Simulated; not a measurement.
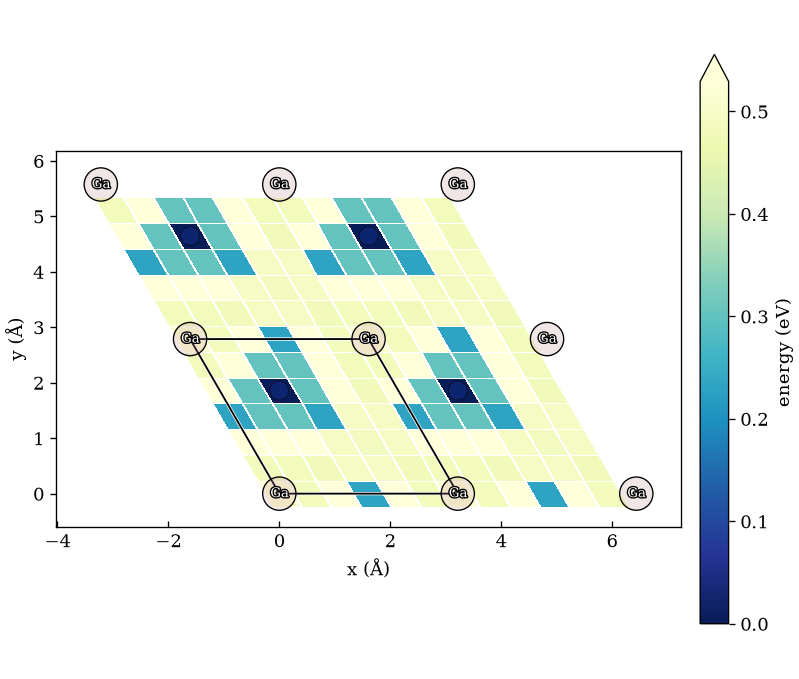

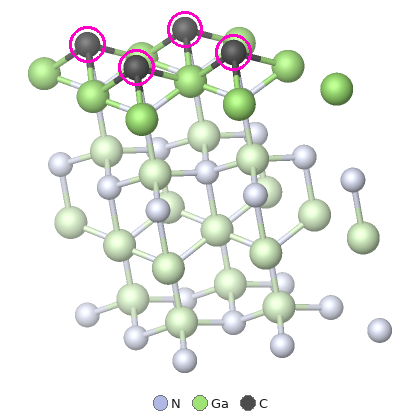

Energy landscape of C on a GaN(001) slab cut from the P6_3mc phase, its upper half relaxed before the scan (8 atoms of substrate and one adsorbate in a 1 × 1 cell). 
- C is moved over the surface cell; relaxed at each place: the height of the adsorbate's atoms; substrate rigid; the origin of the map has the adsorbate above Ga8.
- Places are given modulo a cell vector. The map is drawn in real space over the plane of the surface.
- Grid: 6 × 6 points; 10 points were computed and 26 follow by symmetry.
- Energies: eV, counted from the lowest grid point.
- Energies and slopes of some neighbouring points disagree (a jump in structure or state, or too coarse a mesh). The magnetic moment jumps between some neighbouring points. With one adsorbate in each 1 × 1 cell, its nearest image is 3.2 Å away, so neighbouring adsorbates interact.
- Theory: DFT PBE, scalar-relativistic, plane waves, PAW. Settings: cutoff 420 eV, k-mesh 9×9×1, gaussian smearing 0.05 eV, spin-polarised.

Drawn: one coloured cell a grid point, labelled circles for the atoms of the top layer and small ones for the second layer, the outline of one cell of the 2 × 2 shown, one colour for all values above the top of the scale. The second picture is the structure at the lowest point; rings mark the moved atoms.

Describe this landscape.

Answer. The lowest grid point is at a threefold hollow over a second-layer N atom, (2/6, 4/6) of the cell vectors. The highest grid point, (0/6, 2/6) of the cell vectors [nearest 1 Ga at 2.14 Å], lies 0.529 eV above the lowest. At the lowest point the adsorbate has 1 N at 1.68 Å as nearest neighbours, at the highest 1 Ga at 2.14 Å. Its relaxed height above the top atom is 1.11 Å at the lowest and 1.86 Å at the highest point.

The values on the grid:

```csv
"second ↓, first →",0/6,1/6,2/6,3/6,4/6,5/6
5/6,0.482,0.529,0.304,0.304,0.529,0.482
4/6,0.529,0.304,0.000,0.304,0.529,0.478
3/6,0.230,0.304,0.304,0.230,0.491,0.491
2/6,0.529,0.529,0.529,0.491,0.484,0.491
1/6,0.482,0.482,0.478,0.491,0.491,0.478
0/6,0.520,0.482,0.529,0.230,0.529,0.482
```

The whole map (10 points run) took 38 min on 2 threads of Arm Neoverse V1, on a shared host.

PAW datasets: the set soft_1.
